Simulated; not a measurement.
# CaH2S2 (model structure): what the settings do to the optical spectrum

Aim: to see which settings the spectrum of CaH2S2 (model structure) depends on, and what each costs. The cell was made here by substitution or stacking, whether or not such a phase is known.

Main program and level: unnamed code; DFT, PBE, plane-wave PAW, default files, scalar-relativistic, independent-particle optical response without local fields.

**1. The structure**

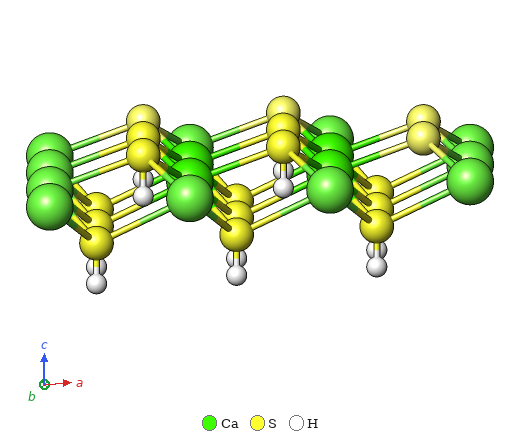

Start, viewed nearly edge on; calcium green, sulfur yellow, hydrogen white. 2×2×1 cells are drawn. Some periodic images of atoms are drawn too.

The cell holds 5 atoms: 1 Ca, 2 S and 2 H. Its edges and angles: a = 4.603 Å, b = 4.603 Å, c = 30.666 Å, α = 90.0°, β = 90.0°, γ = 60.0°. All O replaced by S in a single layer of CaH2O2. Vacuum lies along c. The height across the vacuum is the one that the program set for its solve, not the one typed.

**2. Relaxation**

Spectra hang on bond lengths, so the cell is first brought to its minimum.

This step: DFT, PBE, plane-wave PAW, default files, scalar-relativistic, relaxation.

The input, input.yaml:

```yaml
crystal:
  lattice:
    - [4.60322606, 0.0, 0.0]
    - [2.30161303, 3.98651071, 0.0]
    - [0.0, 0.0, 18.88545421]
  atoms:
    - { symbol: Ca, position: [0.66666667, 0.66666667, 0.53845153] }
    - { symbol: S, position: [0.0, 0.0, 0.47063295] }
    - { symbol: S, position: [0.33333333, 0.33333333, 0.59088769] }
    - { symbol: H, position: [0.0, 0.0, 0.40911231] }
    - { symbol: H, position: [0.33333333, 0.33333333, 0.52889497] }
  periodic: [true, true, false]
kpoints:
  mp_grid: { grid: [7, 7, 1] }
scf:
  occupations: { method: fermi_dirac, width: 0.05 }
hamiltonian:
  xc: pbe
  pseudopotentials: { kind: paw }
output:
  forces: true
  stress: true
relax:
  f_tol: 0.02
  max_steps: 50
  cell: {}
```

Run with:

```
$ dft run input.yaml --threads 4 --pin off --max-ram 8192MiB --backend cpu --events-out ev --progress --plain --runs-dir out
```

Numbers of over 12 decimals in the logs are rounded to 6 here.

The program printed:

```text
[...]
cell:  # Å, volume = 537.4433 Å³
    - [4.498562, -7.746692391427558e-18, 0]
    - [2.249281, 3.895869, 0]
    - [0, 0, 30.665821]
  atoms:
    - { symbol: Ca, position: [0.666667, 0.666667, 0.332405] }
    - { symbol: S, position: [2.1867795974774276e-17, -2.590520391481349e-17, 0.287654] }
    - { symbol: S, position: [0.333333, 0.333333, 0.371929] }
    - { symbol: H, position: [1.8843051773410056e-17, -2.5905203914813463e-17, 0.243632] }
    - { symbol: H, position: [0.333333, 0.333333, 0.327386] }
[key lines of the parts left out:]
SCF converged after 6 iterations
Free energy (F): -3656.953501 eV
Fermi energy:    -3.745806 eV
P = ½ c Tr σ = -0.0176 N/m
```

Elapsed: 22 s, on 4 threads of AMD EPYC 7R43, shared host; peak memory 0.78 GiB; 77 s of CPU time.

With the open boundary the program solves in a cell lengthened to 30.7 Å along the normal; volumes below are of that cell.

The steps of the relaxation:

| step | energy less that of the first step (eV) | largest force component (eV/Å) | volume (Å³) |
| --- | --- | --- | --- |
| 1 | 0.0000 | 7.8695 | 562.74 |
| 2 | -1.0095 | 3.1079 | 560.95 |
| 3 | -1.2495 | 0.8584 | 559.03 |
| 4 | -1.2812 | 0.2968 | 548.09 |
| 5 | -1.2910 | 0.0589 | 546.65 |
| 6 | -1.2931 | 0.0372 | 543.00 |
| 7 | -1.2943 | 0.0532 | 538.75 |
| 8 | -1.2946 | 0.0088 | 537.44 |
| 9* | -1.2934 | 0.0086 | 537.44 |

Relaxation steps marked * repeat the geometry before them on a plane-wave basis chosen anew for their cell, so energy and pressure can jump there.

Forces are held to the 6 operations that the run works with; a distortion that breaks them can't arise in this run.

| cell as run | before | after | change |
| --- | --- | --- | --- |
| a (Å) | 4.603 | 4.499 | -2.3 % |
| b (Å) | 4.603 | 4.499 | -2.3 % |

The atoms that moved most (Å, along periodic axes as changes of fractional coordinates times the final cell, across vacuum about the mean position):

| atom | dx | dy | dz | length |
| --- | --- | --- | --- | --- |
| H4 | 0.000 | 0.000 | -0.255 | 0.255 |
| S3 | 0.000 | 0.000 | 0.246 | 0.246 |
| S2 | 0.000 | 0.000 | -0.067 | 0.067 |
| H5 | 0.000 | 0.000 | 0.051 | 0.051 |
| Ca1 | 0.000 | 0.000 | 0.025 | 0.025 |

The relaxation ends with a largest force component of 0.0086 eV/Å.

**3. Spectrum**

The spectrum is a sum over vertical transitions between filled and empty bands at the fixed density, so many empty bands are needed.

This step: DFT, PBE, plane-wave PAW, default files, scalar-relativistic, independent-particle optical response without local fields.

The input, input.yaml:

```yaml
crystal:
  lattice:
    - [4.4985620586, 0.0, 0.0]
    - [2.2492810293, 3.8958690233, 0.0]
    - [0.0, 0.0, 30.665821231]
  atoms:
    - { symbol: Ca, position: [0.6666666667, 0.6666666667, 0.3324054788] }
    - { symbol: S, position: [0.0, 0.0, 0.2876540119] }
    - { symbol: S, position: [0.3333333333, 0.3333333333, 0.3719294604] }
    - { symbol: H, position: [0.0, 0.0, 0.2436322351] }
    - { symbol: H, position: [0.3333333333, 0.3333333333, 0.3273858609] }
  periodic: [true, true, false]
kpoints:
  mp_grid: { grid: [7, 7, 1] }
scf:
  occupations: { method: fixed }
hamiltonian:
  xc: pbe
  pseudopotentials: { kind: paw }
output:
  optics:
    e_range: [0, 20]
    de: 0.05
    sigma: 0.1
    nscf_kmesh: { grid: [9, 9, 1] }
    bands: { spectra_wanted_up_to: 20 }
```

The program printed:

```text
[...]
Crystal: 5 atoms, lattice volume = 555.019 Å³
Basis set: ecut = 420 eV, 10839 PW (Γ)
Bands: 17, of which v1, the nominal top of the filled ones, is band 12 counted from 1 (11 counted from 0)
[...]
k-points: 8 of 49 (time reversal used)
[...]
SCF 1 converged in 10 iterations: F = -3656.953607 eV  dr2 = 4.29e-12
[...]
SCF converged after 10 iterations
Free energy (F): -3656.953607 eV
[...]
Fermi energy:    -5.703179 eV
[...]
(head of the table of spectra)
# eps_inf(xx yy zz) = 1.521844 1.521844 1.468719
# eps_inf_bands = all
# eps_inf_summed_bands(xx yy zz) = 1.519895 1.519895 1.467196
# eps_inf_completed(xx yy zz) = 1.521844 1.521844 1.468719
# k_sum = mesh_cells
# eps2_relative_error = 0.0009
# eps_inf_relative_error = 0.0049
# f_sum_n_eff(xx yy zz) = 18.728679 18.728679 19.156956 of n_electrons = 24.000000
# f_sum_n_eff_momentum_only(xx yy zz) = 21.697716 21.697716 22.253692
# n_bands = 156
# n_bands_set_by = photon_energy
# valid_up_to_ev = 27.504294
# evaluated_top_ev = 68.950000
# all_electron_strengths = true
# band_completion = completed
# lanczos_steps = 3
# wanted_up_to_ev = 20.000000
# change_inside_cells = 0.0000 (estimated)
```

It took 94 s on 4 threads; peak memory 2.1 GiB.

Numbers from this step:

* static polarisability along x: 1.315 Å
* onset (0.5 % absorbance, or the direct gap if higher): 3.920 eV
* strongest absorbance peak: 6.573 eV
* peak absorbance: 13.97 %
* least direct gap on the mesh: 3.920 eV
* bands summed: 156
* spectra valid up to: 27.50 eV
* program's estimate of the k-sum error in Im epsilon: 0.09 %
* electrons in the f-sum: 18.73

The absorbance of the free sheet, E ∥ x or y has structure finer than the step of the table below, so its rows give means over 1 eV, whole bins alone (the curve runs from 0 to 20 eV). Peaks (eV: height): 4.3: 3.30, 5.1: 13.5, 5.8: 7.34, 6.5: 13.9, 7.5: 8.67, 8.8: 8.38, 13.1: 9.28.

Table of absorbance of the free sheet, E ∥ x or y by photon energy; means over each step:

| photon energy (eV) | absorbance of the free sheet, E ∥ x or y (%) |
| --- | --- |
| 3 | 0 |
| 4 | 1.59 |
| 5 | 6.56 |
| 6 | 6.59 |
| 7 | 10.4 |
| 8 | 5.56 |
| 9 | 7.27 |
| 10 | 6.05 |
| 11 | 5.08 |
| 12 | 5.56 |
| 13 | 6.72 |
| 14 | 4.68 |
| 15 | 3.24 |
| 16 | 2.33 |
| 17 | 2.17 |
| 18 | 1.51 |
| 19 | 1.04 |

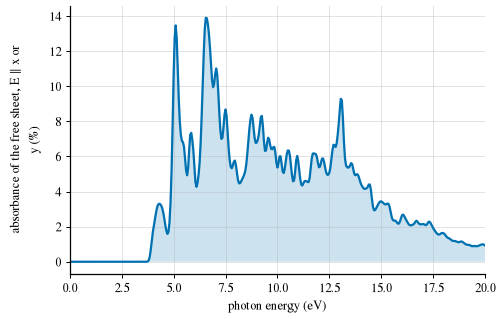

Absorbance of the free sheet, E ∥ x or y, plotted against photon energy.

**4. Coarser mesh, 6×6×1**

The spectrum is a sum over the zone, so the mesh is the first thing to converge.

input.yaml: that of step 3 with these lines changed.

```diff
@@ -24,3 +24,3 @@
     sigma: 0.1
-    nscf_kmesh: { grid: [9, 9, 1] }
+    nscf_kmesh: { grid: [6, 6, 1] }
     bands: { spectra_wanted_up_to: 20 }
```

The program printed:

```text
[...]
Crystal: 5 atoms, lattice volume = 555.019 Å³
Basis set: ecut = 420 eV, 10839 PW (Γ)
Bands: 17, of which v1, the nominal top of the filled ones, is band 12 counted from 1 (11 counted from 0)
[...]
k-points: 8 of 49 (time reversal used)
[...]
SCF 1 converged in 10 iterations: F = -3656.953607 eV  dr2 = 4.29e-12
[...]
SCF converged after 10 iterations
Free energy (F): -3656.953607 eV
[...]
Fermi energy:    -5.703179 eV
[...]
(head of the table of spectra)
# eps_inf(xx yy zz) = 1.521815 1.521815 1.468711
# eps_inf_bands = all
# eps_inf_summed_bands(xx yy zz) = 1.519862 1.519862 1.467186
# eps_inf_completed(xx yy zz) = 1.521815 1.521815 1.468711
# k_sum = mesh_cells
# eps2_relative_error = 0.0005
# eps_inf_relative_error = 0.0049
# f_sum_n_eff(xx yy zz) = 18.727964 18.727964 19.157083 of n_electrons = 24.000000
# f_sum_n_eff_momentum_only(xx yy zz) = 21.698661 21.698661 22.254825
# n_bands = 156
# n_bands_set_by = photon_energy
# valid_up_to_ev = 27.514778
# evaluated_top_ev = 68.950000
# all_electron_strengths = true
# band_completion = completed
# lanczos_steps = 3
# wanted_up_to_ev = 20.000000
# change_inside_cells = 0.0000 (estimated)
```

It took 69 s on 4 threads; peak memory 2 GiB; 4.3 min of CPU time.

This step gave:

| Quantity | Value |
| --- | --- |
| peak absorbance | 13.98 % |
| spectra valid up to | 27.51 eV |
| program's estimate of the k-sum error in Im epsilon | 0.05 % |

The absorbance of the free sheet has structure finer than the step of the table below, so its rows give means over 1 eV, whole bins alone (the curve runs from 0 to 20 eV). Peaks (eV: height): base run 4.3: 3.30, 5.1: 13.5, 5.8: 7.34, 6.5: 13.9, 7.5: 8.67, 8.8: 8.38, 13.1: 9.28; coarser mesh, 6×6×1 4.3: 3.30, 5.1: 13.5, 5.8: 7.34, 6.5: 13.9, 7.5: 8.68, 8.8: 8.38, 13.1: 9.28.

The runs together. Absorbance of the free sheet against photon energy; means over each step:

| photon energy (eV) | base run (%) | coarser mesh, 6×6×1 (%) |
| --- | --- | --- |
| 3 | 0 | 0 |
| 4 | 1.59 | 1.59 |
| 5 | 6.56 | 6.56 |
| 6 | 6.59 | 6.59 |
| 7 | 10.4 | 10.4 |
| 8 | 5.56 | 5.56 |
| 9 | 7.27 | 7.27 |
| 10 | 6.05 | 6.05 |
| 11 | 5.08 | 5.08 |
| 12 | 5.56 | 5.56 |
| 13 | 6.72 | 6.72 |
| 14 | 4.68 | 4.68 |
| 15 | 3.24 | 3.24 |
| 16 | 2.33 | 2.33 |
| 17 | 2.17 | 2.17 |
| 18 | 1.51 | 1.50 |
| 19 | 1.04 | 1.04 |

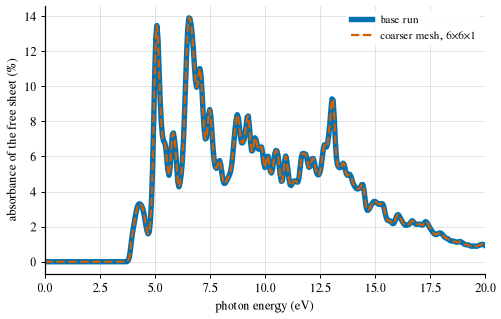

Absorbance of the free sheet against photon energy.

The static polarisability stays at 1.32 Å, the least direct gap stays at 3.92 eV, the onset stays at 3.92 eV and the strongest peak stays at 6.57 eV, in 74 % of the base run's time.

**5. Scissors of 0.5 eV**

The gap is opened by hand; the transitions move up and the static response falls.

input.yaml: that of step 4 with these lines changed.

```diff
@@ -24,3 +24,4 @@
     sigma: 0.1
-    nscf_kmesh: { grid: [6, 6, 1] }
+    scissors: 0.5
+    nscf_kmesh: { grid: [9, 9, 1] }
     bands: { spectra_wanted_up_to: 20 }
```

The program printed:

```text
[...]
Crystal: 5 atoms, lattice volume = 555.019 Å³
Basis set: ecut = 420 eV, 10839 PW (Γ)
Bands: 17, of which v1, the nominal top of the filled ones, is band 12 counted from 1 (11 counted from 0)
[...]
k-points: 8 of 49 (time reversal used)
[...]
SCF 1 converged in 10 iterations: F = -3656.953607 eV  dr2 = 4.29e-12
[...]
SCF converged after 10 iterations
Free energy (F): -3656.953607 eV
[...]
Fermi energy:    -5.703179 eV
[...]
(head of the table of spectra)
# eps_inf(xx yy zz) = 1.486826 1.486826 1.441649
# eps_inf_bands = all
# eps_inf_summed_bands(xx yy zz) = 1.484823 1.484823 1.440094
# eps_inf_completed(xx yy zz) = 1.486826 1.486826 1.441649
# k_sum = mesh_cells
# eps2_relative_error = 0.0009
# eps_inf_relative_error = 0.0051
# f_sum_n_eff(xx yy zz) = 18.701841 18.701841 19.138211 of n_electrons = 24.000000
# f_sum_n_eff_momentum_only(xx yy zz) = 21.658153 21.658153 22.232661
# n_bands = 150
# n_bands_set_by = photon_energy
# valid_up_to_ev = 27.169623
# evaluated_top_ev = 69.050000
# all_electron_strengths = true
# band_completion = completed
# lanczos_steps = 3
# wanted_up_to_ev = 20.000000
# change_inside_cells = 0.0000 (estimated)
```

Wall time 95 s (4 threads); peak memory 2 GiB; 5.9 min of CPU time.

This step gave:

* static polarisability along x: 1.227 Å
* onset (0.5 % absorbance, or the direct gap if higher): 4.420 eV
* strongest absorbance peak: 7.072 eV
* peak absorbance: 14.86 %
* least direct gap on the mesh: 4.420 eV
* bands summed: 150
* spectra valid up to: 27.17 eV
* program's estimate of the k-sum error in Im epsilon: 0.09 %
* electrons in the f-sum: 18.70

The absorbance of the free sheet has structure finer than the step of the table below, so its rows give means over 1 eV, whole bins alone (the curve runs from 0 to 20 eV). Peaks (eV: height): base run 4.3: 3.30, 5.1: 13.5, 5.8: 7.34, 6.5: 13.9, 7.5: 8.67, 8.8: 8.38, 13.1: 9.28; scissors of 0.5 eV 4.8: 3.67, 5.6: 14.6, 6.3: 7.92, 7.0: 14.8, 9.2: 8.82, 13.6: 9.60.

The runs together. Absorbance of the free sheet against photon energy; means over each step:

| photon energy (eV) | base run (%) | scissors of 0.5 eV (%) |
| --- | --- | --- |
| 3 | 0 | 0 |
| 4 | 1.59 | 0.177 |
| 5 | 6.56 | 3.50 |
| 6 | 6.59 | 8.56 |
| 7 | 10.4 | 10.2 |
| 8 | 5.56 | 7.95 |
| 9 | 7.27 | 6.40 |
| 10 | 6.05 | 7.18 |
| 11 | 5.08 | 5.82 |
| 12 | 5.56 | 5.40 |
| 13 | 6.72 | 6.23 |
| 14 | 4.68 | 6.17 |
| 15 | 3.24 | 3.89 |
| 16 | 2.33 | 2.86 |
| 17 | 2.17 | 2.33 |
| 18 | 1.51 | 1.95 |
| 19 | 1.04 | 1.28 |

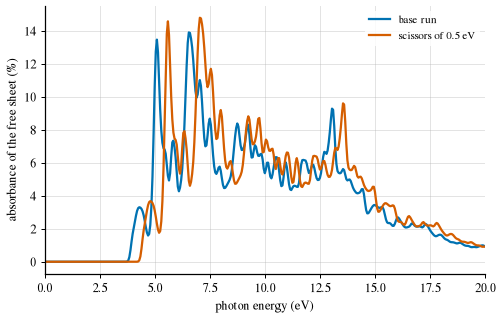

Absorbance of the free sheet, plotted against photon energy.

The static polarisability goes from 1.32 to 1.23 Å, the least direct gap goes from 3.92 to 4.42 eV, the onset goes from 3.92 to 4.42 eV and the strongest peak goes from 6.57 to 7.07 eV, at about the same cost.

**6. One more variant**

In this try the input is made faulty on purpose, to show what that does.

input.yaml: that of step 5 with these lines changed.

```diff
@@ -16,2 +16,3 @@
   occupations: { method: fixed }
+  max_iter: 60
 hamiltonian:
@@ -24,4 +25,4 @@
     sigma: 0.1
-    scissors: 0.5
     nscf_kmesh: { grid: [9, 9, 1] }
     bands: { spectra_wanted_up_to: 20 }
+    scheme: cold
```

The program printed:

```text
Error: YAML parse error: error: line 28 column 13: output.optics.scheme: cold is refused: its kernel is skewed, so a line and its antiresonant partner do not cancel as a pair of levels closes, which can overweight such pairs tenfold and more. Type one of fermi_dirac, gaussian, methfessel_paxton (the default is gaussian). cold is still served as scf.occupations.method
  --> <input>:28:13
   |
26 |     nscf_kmesh: { grid: [9, 9, 1] }
27 |     bands: { spectra_wanted_up_to: 20 }
28 |     scheme: cold
```

Wall time 0.05 s (4 threads); peak memory 0.03 GiB.

The run ended with an error.

The fault put into the input: cold smearing asked as the line shape (output.optics.scheme = "cold").

The cure is to go back to the base run's input.

**7. Biaxial strain, x +2.0 %, y +2.0 %**

Deforming the cell changes overlaps and with them gaps and oscillator strengths.

input.yaml: that of step 6 with these lines changed.

```diff
@@ -2,4 +2,4 @@
   lattice:
-    - [4.4985620586, 0.0, 0.0]
-    - [2.2492810293, 3.8958690233, 0.0]
+    - [4.5885332998, 0.0, 0.0]
+    - [2.2942666499, 3.9737864038, 0.0]
     - [0.0, 0.0, 30.665821231]
@@ -16,3 +16,2 @@
   occupations: { method: fixed }
-  max_iter: 60
 hamiltonian:
@@ -27,2 +26 @@
     bands: { spectra_wanted_up_to: 20 }
-    scheme: cold
```

The program printed:

```text
[...]
Crystal: 5 atoms, lattice volume = 577.442 Å³
Basis set: ecut = 420 eV, 11343 PW (Γ)
Bands: 17, of which v1, the nominal top of the filled ones, is band 12 counted from 1 (11 counted from 0)
[...]
k-points: 8 of 49 (time reversal used)
[...]
SCF 1 converged in 10 iterations: F = -3656.934677 eV  dr2 = 5.11e-12
[...]
SCF converged after 10 iterations
Free energy (F): -3656.934677 eV
[...]
Fermi energy:    -5.736271 eV
[...]
(head of the table of spectra)
# eps_inf(xx yy zz) = 1.511122 1.511122 1.450991
# eps_inf_bands = all
# eps_inf_summed_bands(xx yy zz) = 1.509230 1.509230 1.449526
# eps_inf_completed(xx yy zz) = 1.511122 1.511122 1.450991
# k_sum = mesh_cells
# eps2_relative_error = 0.0010
# eps_inf_relative_error = 0.0049
# f_sum_n_eff(xx yy zz) = 18.721609 18.721609 19.160849 of n_electrons = 24.000000
# f_sum_n_eff_momentum_only(xx yy zz) = 21.685290 21.685290 22.250186
# n_bands = 161
# n_bands_set_by = photon_energy
# valid_up_to_ev = 27.503878
# evaluated_top_ev = 68.850000
# all_electron_strengths = true
# band_completion = completed
# lanczos_steps = 3
# wanted_up_to_ev = 20.000000
# change_inside_cells = 0.0000 (estimated)
```

Run time: 99 s. Hardware: 4 threads; peak memory 2.2 GiB.

Numbers from this step:

| Property | Result |
| --- | --- |
| static polarisability along x | 1.288 Å |
| onset (0.5 % absorbance, or the direct gap if higher) | 3.883 eV |
| strongest absorbance peak | 6.335 eV |
| peak absorbance | 13.61 % |
| least direct gap on the mesh | 3.883 eV |
| bands summed | 161 |
| spectra valid up to | 27.50 eV |
| program's estimate of the k-sum error in Im epsilon | 0.1 % |
| electrons in the f-sum | 18.72 |

The atoms keep their fractional positions in the strained cell; they aren't relaxed.

The absorbance of the free sheet has structure finer than the step of the table below, so its rows give means over 1 eV, whole bins alone (the curve runs from 0 to 20 eV). Peaks (eV: height): base run 4.3: 3.30, 5.1: 13.5, 5.8: 7.34, 6.5: 13.9, 7.5: 8.67, 8.8: 8.38, 13.1: 9.28; biaxial strain, x +2.0 %, y +2.0 % 4.3: 3.41, 5.0: 13.4, 5.7: 6.79, 6.3: 13.6, 8.6: 8.18, 12.9: 9.10.

The runs together. Table of absorbance of the free sheet by photon energy; means over each step:

| photon energy (eV) | base run (%) | biaxial strain, x +2.0 %, y +2.0 % (%) |
| --- | --- | --- |
| 3 | 0 | 0 |
| 4 | 1.59 | 1.66 |
| 5 | 6.56 | 6.60 |
| 6 | 6.59 | 7.95 |
| 7 | 10.4 | 8.60 |
| 8 | 5.56 | 5.27 |
| 9 | 7.27 | 6.70 |
| 10 | 6.05 | 5.44 |
| 11 | 5.08 | 5.05 |
| 12 | 5.56 | 5.45 |
| 13 | 6.72 | 6.62 |
| 14 | 4.68 | 4.21 |
| 15 | 3.24 | 2.95 |
| 16 | 2.33 | 2.28 |
| 17 | 2.17 | 2.06 |
| 18 | 1.51 | 1.36 |
| 19 | 1.04 | 1.01 |

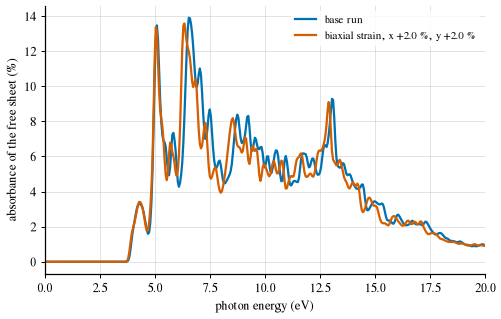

Absorbance of the free sheet, plotted against photon energy.

The static polarisability goes from 1.32 to 1.29 Å, the least direct gap goes from 3.92 to 3.88 eV, the onset goes from 3.92 to 3.88 eV and the strongest peak goes from 6.57 to 6.34 eV, at about the same cost.

(Continued in part 2 of 2.)

[Logs are printed without paths, hosts, clocks, repeated set-up lines and the standing remarks that a program may print on its own settings, such as how far it seeks lower states.]

[Hosts, paths, dates, database ids (printed as entryN), source tags and the programs' standing remarks are cut or masked in the printed files.]
